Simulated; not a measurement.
# BH2− (singlet): one geometry, many settings at distance B1–H2 = 4.241 Å

What do other methods and options give for BH2− (singlet) at this geometry, and how long do they take?

The runs use an electronic-structure code, Gaussian basis; the settings change from run to run.

16 further runs of the same task are left out: 2 for a known fault of the program, 13 that didn't finish, 1 set aside as unsound or not needed.

## (1) What is computed

The geometry derives from a PBE0/def2-TZVPD stationary point (not a proven minimum). One bond is set to the value named and the two fragments are kept rigid.

3 atoms, charge -1, spin multiplicity 1.

Atoms are counted from 1 here; the program's logs count them from 0.

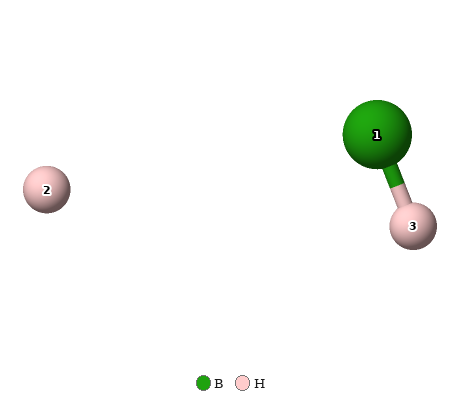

The structure; boron green, hydrogen pink; atoms are numbered from 1 in the order of the file.

## (2) CCSD on RHF/x2c-TZVPPall

File in.yaml:

```yaml
crystal:
  periodic: [false, false, false]
  atoms:
    - {symbol: B, position_ang: [0.000000, -0.271450, 0.182809]}
    - {symbol: H, position_ang: [0.000000, 2.397991, -3.112668]}
    - {symbol: H, position_ang: [0.000000, 0.513532, 1.151885]}
basis:
  gaussian: {orbitals: x2c-TZVPPall}
total_charge: -1
magnetization: {spin_polarized: false}
correlation: {method: ccsd, electrons: all, diis_vectors: 2}
```

Started as:

```sh
> dft run in.yaml --threads 1 --pin off --events-out ev --progress --plain --max-ram 2393MiB
```

What it wrote:

```text
Functional definition: HF
  name "HF"
  cite "Fock, Z. Phys. 61, 126 (1930) doi:10.1007/BF01340294"
  parent pbe
  exchange = exact_x
  correlation = 0
336 factors; integrals over basis functions are off by at most 8.8e-4 eV
mean field evaluation 1: about -695.0818 eV, gradient 1.6e1 eV
mean field evaluation 2: about -695.0825 eV, gradient 1.6e1 eV
mean field evaluation 4: about -696.9150 eV, gradient 1.2e0 eV
mean field evaluation 8: about -696.9271 eV, gradient 1.1e-3 eV
mean field evaluation 16: about -696.9136 eV, gradient 1.2e0 eV
mean field -696.92705021 eV, -25.6115967010 hartree, gradient 3.3e-6 eV, S^2 0.000000; 0 other end points of the search recorded, 0 dependent functions left out; unrestricted orbitals would lower it
reference -696.92705021 eV, -25.6115967010 hartree; 4, 4 occupied and 55, 55 virtual orbitals, 336 factors
second order -3.09344563 eV of doubles, -0.00000000 eV of singles
cycle   1  -3.65124009 eV  change   -5.6e-1 eV  update   8.9e-2
cycle   2  -3.86022103 eV  change   -2.1e-1 eV  update   5.1e-2
cycle   3  -4.02998209 eV  change   -1.7e-1 eV  update   4.7e-2
cycle   4  -4.05481036 eV  change   -2.5e-2 eV  update   2.4e-2
cycle   5  -4.07654746 eV  change   -2.2e-2 eV  update   1.8e-2
cycle   6  -4.07970731 eV  change   -3.2e-3 eV  update   1.3e-2
cycle   7  -4.07562019 eV  change    4.1e-3 eV  update   9.2e-3
cycle   8  -4.07237039 eV  change    3.2e-3 eV  update   6.9e-3
cycle   9  -4.06987345 eV  change    2.5e-3 eV  update   5.2e-3
cycle  10  -4.06902057 eV  change    8.5e-4 eV  update   3.5e-3
cycle  11  -4.06786463 eV  change    1.2e-3 eV  update   2.4e-3
cycle  12  -4.06736814 eV  change    5.0e-4 eV  update   1.5e-3
cycle  13  -4.06660445 eV  change    7.6e-4 eV  update   1.3e-3
cycle  14  -4.06610142 eV  change    5.0e-4 eV  update   1.0e-3
cycle  15  -4.06603437 eV  change    6.7e-5 eV  update   8.6e-4
cycle  16  -4.06593094 eV  change    1.0e-4 eV  update   7.0e-4
cycle  17  -4.06606487 eV  change   -1.3e-4 eV  update   5.8e-4
cycle  18  -4.06611543 eV  change   -5.1e-5 eV  update   5.0e-4
cycle  19  -4.06616663 eV  change   -5.1e-5 eV  update   4.2e-4
cycle  20  -4.06634864 eV  change   -1.8e-4 eV  update   3.7e-4
cycle  21  -4.06633489 eV  change    1.4e-5 eV  update   3.1e-4
cycle  22  -4.06643735 eV  change   -1.0e-4 eV  update   2.6e-4
cycle  23  -4.06647667 eV  change   -3.9e-5 eV  update   1.9e-4
cycle  24  -4.06649339 eV  change   -1.7e-5 eV  update   1.7e-4
cycle  25  -4.06655306 eV  change   -6.0e-5 eV  update   1.4e-4
cycle  26  -4.06657875 eV  change   -2.6e-5 eV  update   1.3e-4
cycle  27  -4.06661862 eV  change   -4.0e-5 eV  update   1.0e-4
cycle  28  -4.06664740 eV  change   -2.9e-5 eV  update   8.7e-5
cycle  29  -4.06665228 eV  change   -4.9e-6 eV  update   7.5e-5
cycle  30  -4.06666563 eV  change   -1.3e-5 eV  update   6.0e-5
cycle  31  -4.06668420 eV  change   -1.9e-5 eV  update   5.2e-5
cycle  32  -4.06668944 eV  change   -5.2e-6 eV  update   4.4e-5
cycle  33  -4.06671662 eV  change   -2.7e-5 eV  update   3.8e-5
cycle  34  -4.06671675 eV  change   -1.4e-7 eV  update   3.0e-5
cycle  35  -4.06672360 eV  change   -6.8e-6 eV  update   2.6e-5
cycle  36  -4.06672866 eV  change   -5.1e-6 eV  update   1.8e-5
cycle  37  -4.06672986 eV  change   -1.2e-6 eV  update   1.7e-5
cycle  38  -4.06673575 eV  change   -5.9e-6 eV  update   1.4e-5
cycle  39  -4.06673927 eV  change   -3.5e-6 eV  update   1.2e-5
cycle  40  -4.06674271 eV  change   -3.4e-6 eV  update   1.0e-5
cycle  41  -4.06674510 eV  change   -2.4e-6 eV  update   8.3e-6
cycle  42  -4.06674619 eV  change   -1.1e-6 eV  update   7.2e-6
cycle  43  -4.06674699 eV  change   -8.0e-7 eV  update   5.5e-6
cycle  44  -4.06674955 eV  change   -2.6e-6 eV  update   4.8e-6
cycle  45  -4.06675009 eV  change   -5.4e-7 eV  update   4.0e-6
Total energy: -700.99380029 eV, -25.7610470101 hartree
Relativity: scalar
```

Run time: 0.72 s. Hardware: 1 thread of Arm Neoverse V1, shared host.

From the report: correlation -4.0668 eV; T1 0.067; largest double amplitude 0.11.

## (3) CCSDT(Q)/B on RHF/def2-mTZVP

in.yaml: that of step 2 with these lines changed.

```diff
@@ -7,5 +7,7 @@
 basis:
-  gaussian: {orbitals: x2c-TZVPPall}
+  gaussian: {orbitals: def2-mTZVP}
 total_charge: -1
 magnetization: {spin_polarized: false}
-correlation: {method: ccsd, electrons: all, diis_vectors: 2}
+hamiltonian: {pseudopotentials: {relativity: scalar}}
+correlation: {method: ccsdt_q_b, electrons: valence}
+output: {forces: true}
```

Same command.

What it wrote:

```text
Functional definition: HF
  name "HF"
  cite "Fock, Z. Phys. 61, 126 (1930) doi:10.1007/BF01340294"
  parent pbe
  exchange = exact_x
  correlation = 0
408 factors; integrals over basis functions are off by at most 1.9e-7 eV
mean field evaluation 1: about -695.0223 eV, gradient 1.6e1 eV
mean field evaluation 2: about -695.0225 eV, gradient 1.6e1 eV
mean field evaluation 4: about -696.8132 eV, gradient 1.2e0 eV
mean field evaluation 8: about -696.8308 eV, gradient 7.7e-4 eV
mean field evaluation 16: about -696.8333 eV, gradient 1.3e-1 eV
mean field -696.83080410 eV, -25.6080597218 hartree, gradient 9.0e-6 eV, S^2 0.000000; 0 other end points of the search recorded, 0 dependent functions left out; unrestricted orbitals would lower it
1 core orbitals not correlated: weight in the atoms' cores, before any rotation towards them, 1.000 or more for the frozen orbitals, at most 0.000 for the correlated occupied ones
reference -696.83080410 eV, -25.6080597218 hartree; 3, 3 occupied and 21, 21 virtual orbitals, 408 factors
second order -1.79054242 eV of doubles, -0.00000000 eV of singles
cycle   1  -2.25186506 eV  change   -4.6e-1 eV  update   9.4e-2
cycle   2  -2.46920488 eV  change   -2.2e-1 eV  update   6.0e-2
cycle   3  -2.70804205 eV  change   -2.4e-1 eV  update   5.7e-2
cycle   4  -2.73462504 eV  change   -2.7e-2 eV  update   3.3e-2
cycle   5  -2.76078727 eV  change   -2.6e-2 eV  update   2.8e-2
cycle   6  -2.79514799 eV  change   -3.4e-2 eV  update   2.3e-2
cycle   7  -2.82377226 eV  change   -2.9e-2 eV  update   2.1e-2
cycle   8  -2.82435131 eV  change   -5.8e-4 eV  update   1.9e-2
cycle   9  -2.82350549 eV  change    8.5e-4 eV  update   4.8e-3
cycle  10  -2.82677676 eV  change   -3.3e-3 eV  update   6.0e-3
cycle  11  -2.82862693 eV  change   -1.9e-3 eV  update   1.5e-3
cycle  12  -2.82791917 eV  change    7.1e-4 eV  update   1.4e-3
cycle  13  -2.82788560 eV  change    3.4e-5 eV  update   4.7e-4
cycle  14  -2.82781706 eV  change    6.9e-5 eV  update   2.8e-4
cycle  15  -2.82768075 eV  change    1.4e-4 eV  update   2.1e-4
cycle  16  -2.82762854 eV  change    5.2e-5 eV  update   1.3e-4
cycle  17  -2.82763880 eV  change   -1.0e-5 eV  update   8.7e-5
cycle  18  -2.82762343 eV  change    1.5e-5 eV  update   6.2e-5
cycle  19  -2.82760168 eV  change    2.2e-5 eV  update   4.4e-5
cycle  20  -2.82757713 eV  change    2.5e-5 eV  update   1.9e-5
cycle  21  -2.82757607 eV  change    1.1e-6 eV  update   1.0e-5
cycle  22  -2.82757082 eV  change    5.3e-6 eV  update   6.5e-6
cycle  23  -2.82757203 eV  change   -1.2e-6 eV  update   3.2e-6
cycle  24  -2.82757653 eV  change   -4.5e-6 eV  update   2.2e-6
cycle  25  -2.82757960 eV  change   -3.1e-6 eV  update   1.2e-6
cycle  26  -2.82758076 eV  change   -1.2e-6 eV  update   6.3e-7
cycle  27  -2.82758104 eV  change   -2.8e-7 eV  update   3.8e-7
perturbative correction -0.00069241 eV, -0.0000254455 hartree
the calculation of the forces begins
Total energy: -699.65907754 eV, -25.7119968538 hartree
Relativity: scalar
Atom 0 at     0.000000    -0.271450     0.182809 Å, force    -0.000000     0.010880    -0.092103 eV/Å
Atom 1 at     0.000000     2.397991    -3.112668 Å, force     0.000000    -0.136695     0.265383 eV/Å
Atom 2 at     0.000000     0.513532     1.151885 Å, force     0.000000     0.125816    -0.173280 eV/Å
Dipole moment:     0.000000    -0.798087     1.673938 e Å
```

Wall time 3.7 s (1 thread of Arm Neoverse V1, shared host).

From the report: correlation -2.8283 eV; T1 0.127; largest double amplitude 0.22.

## (4) BCCD on UHF/aug-cc-pVDZ

File in.yaml:

```yaml
crystal:
  periodic: [false, false, false]
  atoms:
    - {symbol: B, position_ang: [0.000000, -0.271450, 0.182809]}
    - {symbol: H, position_ang: [0.000000, 2.397991, -3.112668]}
    - {symbol: H, position_ang: [0.000000, 0.513532, 1.151885]}
basis:
  gaussian: {orbitals: aug-cc-pVDZ}
total_charge: -1
magnetization: {spin_polarized: true, initial_magnetization: 0}
correlation: {method: bccd, electrons: outside_noble_gas}
scf: {lower_state_search: off}
output: {forces: true}
```

Same command.

What it wrote:

```text
Functional definition: HF
  name "HF"
  cite "Fock, Z. Phys. 61, 126 (1930) doi:10.1007/BF01340294"
  parent pbe
  exchange = exact_x
  correlation = 0
these checks for a lower state are left out or cut short: starts, cluster_reference, orbital_swaps, neighbouring_geometries, increment
398 factors; integrals over basis functions are off by at most 5.3e-4 eV
mean field evaluation 1: about -695.0229 eV, gradient 1.1e1 eV
mean field evaluation 2: about -695.0227 eV, gradient 1.1e1 eV
mean field evaluation 4: about -697.0264 eV, gradient 8.9e-1 eV
mean field evaluation 8: about -697.0472 eV, gradient 1.9e-3 eV
mean field evaluation 16: about -697.0645 eV, gradient 5.8e-1 eV
mean field evaluation 32: about -697.2171 eV, gradient 1.5e-1 eV
mean field -697.26791201 eV, -25.6241231413 hartree, gradient 2.0e-6 eV, S^2 0.792218; 3 other end points of the search recorded, 0 dependent functions left out
1 core orbitals not correlated: weight in the atoms' cores, before any rotation towards them, 1.000 or more for the frozen orbitals, at most 0.000 for the correlated occupied ones
reference -697.26791201 eV, -25.6241231413 hartree; 3, 3 occupied and 37, 37 virtual orbitals, 398 factors
second order -1.93290566 eV of doubles, -0.00000000 eV of singles
cycle   1  -2.49679636 eV  change   -5.6e-1 eV  update   9.2e-2
cycle   2  -2.88882124 eV  change   -3.9e-1 eV  update   6.6e-2
cycle   3  -3.06399577 eV  change   -1.8e-1 eV  update   5.1e-2
cycle   4  -3.14263604 eV  change   -7.9e-2 eV  update   3.8e-2
cycle   5  -3.18687833 eV  change   -4.4e-2 eV  update   3.0e-2
cycle   6  -3.26328778 eV  change   -7.6e-2 eV  update   2.4e-2
cycle   7  -3.26652301 eV  change   -3.2e-3 eV  update   1.7e-2
cycle   8  -3.31791958 eV  change   -5.1e-2 eV  update   1.2e-2
cycle   9  -3.30666449 eV  change    1.1e-2 eV  update   8.8e-3
cycle  10  -3.29709674 eV  change    9.6e-3 eV  update   6.1e-3
cycle  11  -3.29347551 eV  change    3.6e-3 eV  update   4.0e-3
cycle  12  -3.28076332 eV  change    1.3e-2 eV  update   2.8e-3
cycle  13  -3.28231767 eV  change   -1.6e-3 eV  update   1.9e-3
cycle  14  -3.28200806 eV  change    3.1e-4 eV  update   1.5e-3
cycle  15  -3.28216056 eV  change   -1.5e-4 eV  update   9.8e-4
cycle  16  -3.28190532 eV  change    2.6e-4 eV  update   7.3e-4
cycle  17  -3.28306807 eV  change   -1.2e-3 eV  update   4.5e-4
cycle  18  -3.28344654 eV  change   -3.8e-4 eV  update   3.2e-4
cycle  19  -3.28338090 eV  change    6.6e-5 eV  update   2.5e-4
cycle  20  -3.28311996 eV  change    2.6e-4 eV  update   1.9e-4
cycle  21  -3.28298880 eV  change    1.3e-4 eV  update   1.4e-4
cycle  22  -3.28306985 eV  change   -8.1e-5 eV  update   9.5e-5
cycle  23  -3.28308834 eV  change   -1.8e-5 eV  update   5.9e-5
cycle  24  -3.28313883 eV  change   -5.0e-5 eV  update   4.5e-5
cycle  25  -3.28315875 eV  change   -2.0e-5 eV  update   3.2e-5
cycle  26  -3.28315305 eV  change    5.7e-6 eV  update   2.1e-5
cycle  27  -3.28315601 eV  change   -3.0e-6 eV  update   1.6e-5
cycle  28  -3.28315708 eV  change   -1.1e-6 eV  update   1.1e-5
cycle  29  -3.28316069 eV  change   -3.6e-6 eV  update   8.7e-6
cycle  30  -3.28315986 eV  change    8.3e-7 eV  update   6.5e-6
cycle  31  -3.28315587 eV  change    4.0e-6 eV  update   4.9e-6
cycle  32  -3.28315347 eV  change    2.4e-6 eV  update   2.8e-6
cycle  33  -3.28315261 eV  change    8.6e-7 eV  update   1.8e-6
cycle  34  -3.28315271 eV  change   -9.8e-8 eV  update   1.2e-6
cycle  35  -3.28315255 eV  change    1.6e-7 eV  update   9.3e-7
cycle  36  -3.28315306 eV  change   -5.1e-7 eV  update   7.7e-7
cycle  37  -3.28315320 eV  change   -1.4e-7 eV  update   6.0e-7
cycle  38  -3.28315334 eV  change   -1.4e-7 eV  update   4.4e-7
cycle  39  -3.28315348 eV  change   -1.4e-7 eV  update   3.1e-7
cycle  40  -3.28315375 eV  change   -2.7e-7 eV  update   2.5e-7
cycle  41  -3.28315372 eV  change    3.0e-8 eV  update   1.9e-7
cycle  42  -3.28315366 eV  change    6.3e-8 eV  update   1.4e-7
cycle  43  -3.28315366 eV  change    4.7e-9 eV  update   1.1e-7
the calculation of the forces begins
Total energy: -700.55106567 eV, -25.7447768127 hartree
Atom 0 at     0.000000    -0.271450     0.182809 Å, force    -0.000001    -0.273012    -0.157714 eV/Å
Atom 1 at     0.000000     2.397991    -3.112668 Å, force     0.000000    -0.027201     0.136254 eV/Å
Atom 2 at     0.000000     0.513532     1.151885 Å, force     0.000001     0.300213     0.021459 eV/Å
Dipole moment:    -0.000012    -1.760175     2.803572 e Å
Checks for a lower state left out: starts, cluster_reference, orbital_swaps, neighbouring_geometries, increment
```

Wall time 3.2 s (1 thread of Arm Neoverse V1, shared host).

From the report: ⟨S²⟩ of the determinant 0.792 (pure singlet: 0.00); correlation -3.2832 eV; largest double amplitude 0.14. The determinant is far from a pure spin state, so its energy mixes those of several spin states (harmless only where they are near-degenerate, as at dissociation).

## (5) NEVPT4(SD)(6,7)/6-31++G**

File in.yaml:

```yaml
crystal:
  periodic: [false, false, false]
  atoms:
    - {symbol: B, position_ang: [0.000000, -0.271450, 0.182809]}
    - {symbol: H, position_ang: [0.000000, 2.397991, -3.112668]}
    - {symbol: H, position_ang: [0.000000, 0.513532, 1.151885]}
basis:
  gaussian: {orbitals: "6-31++G**"}
total_charge: -1
correlation: {method: fic_nevpt4_sd, electrons: valence, active_space: {window: {electrons: 6, orbitals: 7}, states: [{multiplicity: 1, weights: [0.5, 1, 1, 1]}], root: 2}}
accuracy: high
```

The command is unchanged.

What it wrote:

```text
Functional definition: HF
  name "HF"
  cite "Fock, Z. Phys. 61, 126 (1930) doi:10.1007/BF01340294"
  parent pbe
  exchange = exact_x
  correlation = 0
540 factors; integrals over basis functions are off by at most 3.0e-9 eV
mean field evaluation 1: about -694.9937 eV, gradient 1.6e1 eV
mean field evaluation 2: about -694.9938 eV, gradient 1.6e1 eV
mean field evaluation 4: about -696.9628 eV, gradient 1.3e0 eV
mean field evaluation 8: about -696.9835 eV, gradient 2.4e-3 eV
mean field evaluation 16: about -691.0021 eV, gradient 1.8e-1 eV
mean field -696.98351559 eV, -25.6136717654 hartree, gradient 3.5e-8 eV, S^2 0.000000; 1 other end points of the search recorded, 0 dependent functions left out; unrestricted orbitals would lower it
reference -696.98351559 eV, -25.6136717654 hartree; 4, 4 occupied and 27, 27 virtual orbitals, 540 factors
state -697.86430916 eV, -25.6460403322 hartree
state -697.47678872 eV, -25.6317992186 hartree
state -697.01224904 eV, -25.6147277005 hartree
state -695.37344224 eV, -25.5545026611 hartree
state -697.86430916 eV, -25.6460403322 hartree; corrected -699.99884715 eV, -25.7244831565 hartree
state -697.47678872 eV, -25.6317992186 hartree; corrected -699.23151573 eV, -25.6962842470 hartree
state -697.01224904 eV, -25.6147277005 hartree; corrected -698.99628353 eV, -25.6876396231 hartree
state -695.37344224 eV, -25.5545026611 hartree; corrected -697.21325157 eV, -25.6221144070 hartree
state -697.31393445 eV, -25.6258144347 hartree
state -697.01657452 eV, -25.6148866589 hartree
state -696.87079624 eV, -25.6095294058 hartree
state -695.68426381 eV, -25.5659251434 hartree
state -697.31393445 eV, -25.6258144347 hartree; corrected -700.00415069 eV, -25.7246780579 hartree
state -697.01657452 eV, -25.6148866589 hartree; corrected -699.22414123 eV, -25.6960132389 hartree
state -696.87079624 eV, -25.6095294058 hartree; corrected -698.98736164 eV, -25.6873117496 hartree
state -695.68426381 eV, -25.5659251434 hartree; corrected -697.54910636 eV, -25.6344568428 hartree
state -697.31393445 eV, -25.6258144347 hartree; corrected -700.00415069 eV, -25.7246780579 hartree
state -697.01657452 eV, -25.6148866589 hartree; corrected -699.22414123 eV, -25.6960132389 hartree
state -696.87079624 eV, -25.6095294058 hartree; corrected -698.98736164 eV, -25.6873117496 hartree
state -695.68426381 eV, -25.5659251434 hartree; corrected -697.54910636 eV, -25.6344568428 hartree
WARN: the results are in doubt because another end's mean lies 0.162 eV lower, and its corrected mean 0.092 eV higher
Total energy: -698.98736164 eV, -25.6873117496 hartree
In doubt: another end's mean lies 0.162 eV lower, and its corrected mean 0.092 eV higher
```

Wall time 20 s (1 thread of Arm Neoverse V1, shared host).

From the report: 625 determinants; active occupations (of the averaged states) 1.99, 1.89, 1.12, 0.32, 0.31, 0.29, 0.09. Mind the lines of doubt at the end of the log.

(Continued in part 2 of 2.)
